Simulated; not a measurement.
# Which axis? Three views of Be

Be (space group P4₂/mnm, No. 136); a = 3.756 Å and c = 2.264 Å. Cell and atoms were relaxed with PBEsol.

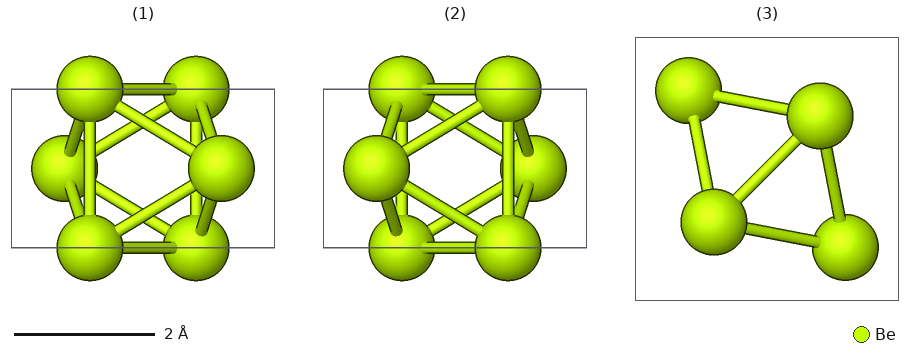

## Exercises

1. Which panel looks down c?

## Answers

1. Panel (3). Down c the outline of a tetragonal cell is a square, 3.76 Å on a side. The other two show rectangles of 3.76 by 2.26 Å.

Atoms that lie behind one another merge in such a view: the 6 balls drawn show at 6 places down a, 6 places down b and 4 places down c.

Be normally takes another structure (P6₃/mmc).
